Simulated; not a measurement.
# Single-point calculation of As₂H₆

As₂H₆, SMILES [AsH3].[AsH3], computed with RHF-CCSD(T), frozen core/def2-TZVPPD.

The geometry: rigid move from PBE0-D4/def2-TZVP.

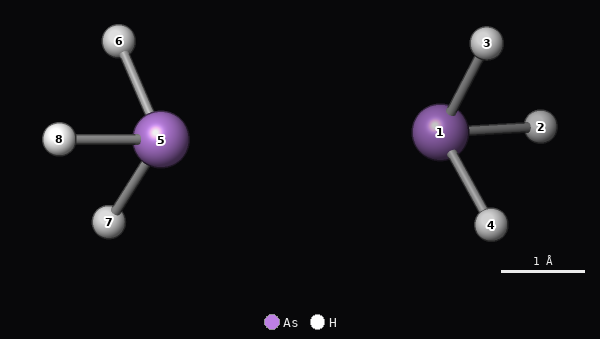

Fig. 1: The structure as given in the input (ball-and-stick view, seen at a tilt; atoms are numbered from 1 in the order of the input).

### The input
```yaml
crystal:
  periodic: [false, false, false]
  atoms:
    - {symbol: As, position_ang: [-0.375900, 0.107280, -1.800856]}
    - {symbol: H, position_ang: [-0.705617, 0.253802, -3.280909]}
    - {symbol: H, position_ang: [0.719728, 1.158872, -1.875353]}
    - {symbol: H, position_ang: [0.606581, -1.022138, -2.065712]}
    - {symbol: As, position_ang: [0.368182, -0.186957, 2.249033]}
    - {symbol: H, position_ang: [-0.543887, 1.015367, 2.432041]}
    - {symbol: H, position_ang: [-0.791702, -1.162016, 2.373000]}
    - {symbol: H, position_ang: [0.674690, -0.261894, 3.739359]}
basis:
  gaussian: {orbitals: "def2-TZVPPD.json"}
correlation: {method: ccsd_t}
```

Hardware: 4 threads of Arm Neoverse V2, 23 GiB of memory available, shared host.

Launch command:
```bash
dft run in.yaml --threads 4 --pin off --events-out ev --progress --plain --max-ram 9574MiB
```

### Output
```
Functional definition: HF
  name "HF"
  cite "Fock, Z. Phys. 61, 126 (1930) doi:10.1007/BF01340294"
  parent pbe
  exchange = exact_x
  correlation = 0
1204 factors; integrals over basis functions are off by at most 6.9e-4 eV
mean field evaluation 1: about -121684.5290 eV, gradient 1.2e1 eV
mean field evaluation 2: about -121684.6187 eV, gradient 1.2e1 eV
mean field evaluation 4: about -121685.5994 eV, gradient 1.1e0 eV
mean field evaluation 8: about -121685.6059 eV, gradient 2.9e-1 eV
mean field evaluation 16: about -121685.3740 eV, gradient 4.0e0 eV
mean field -121685.60654565 eV, -4471.8635590862 hartree, gradient 2.3e-6 eV, S^2 0.000000; 0 other end points of the search recorded, 0 dependent functions left out
18 core orbitals not correlated: weight in the atoms' cores, before any rotation towards them, 1.000 or more for the frozen orbitals, at most 0.000 for the correlated occupied ones
reference -121685.60654565 eV, -4471.8635590862 hartree; 18, 18 occupied and 174, 174 virtual orbitals, 1204 factors
second order -15.78276526 eV of doubles, -0.00000000 eV of singles
cycle   1  -16.11330081 eV  change   -3.3e-1 eV  update   9.6e-2
cycle   2  -16.71047721 eV  change   -6.0e-1 eV  update   3.0e-2
cycle   3  -16.73674559 eV  change   -2.6e-2 eV  update   1.2e-2
cycle   4  -16.73410515 eV  change    2.6e-3 eV  update   3.5e-3
cycle   5  -16.73332185 eV  change    7.8e-4 eV  update   8.8e-4
cycle   6  -16.73283469 eV  change    4.9e-4 eV  update   3.0e-4
cycle   7  -16.73285795 eV  change   -2.3e-5 eV  update   9.4e-5
cycle   8  -16.73289559 eV  change   -3.8e-5 eV  update   3.6e-5
perturbative correction -0.54308684 eV, -0.0199580733 hartree
Total energy: -121702.88252809 eV, -4472.4984397306 hartree
```

### Summary

- outcome: converged
- total energy: −121702.8825 eV
- mean-field energy: −121685.6065 eV
- CCSD correlation: −16.7329 eV
- (T) correction: −0.5431 eV
- T1 diagnostic: 0.011
- SCF solution under orbital rotations: stable
- wall time: 83 s (CPU time 5.4 min)
- peak memory: 2.8 GiB
